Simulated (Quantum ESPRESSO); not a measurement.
# Electron bands of TlCl

TlCl (space group Pm3̄m, No. 221); a = 3.834 Å. These bands were taken from a PBE calculation by Quantum ESPRESSO (a plane-wave cutoff of 1034 eV). Dots are the computed points. Zero is the top of the valence band.

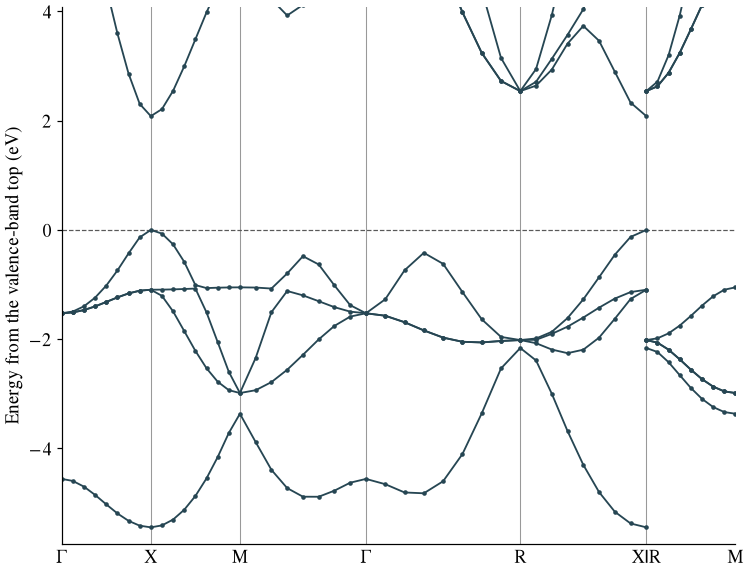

## Read from the plot

1. Where on the path is the highest filled state?
2. Where is the bottom of the conduction band?
3. Is the gap on this path direct, and how large is it?

## Answers

1. At X.
2. At X.
3. Direct, 2.08 eV.

Gaps from PBE tend to fall short of measured ones, often by a third or more. Spin–orbit coupling is left out; with Tl in the crystal it would split and shift some of these bands, gaps included.

Wall times in the study that this comes from, which may hold more runs than are used here (Quantum ESPRESSO's pw.x, PBE, TlCl, 2 atoms, cutoff 76 Ry), all on 4 MPI ranks of Arm Neoverse V2, shared host:

| run | k-mesh | wall time |
| --- | --- | --- |
| SCF | 6×6×6 | 6.8 s |
| bands at fixed density | – | 4.4 s |

Each time is that of one step. Some steps read the files of earlier runs, which need not all be listed here.

[This study's Quantum ESPRESSO runs used version 7.5.]
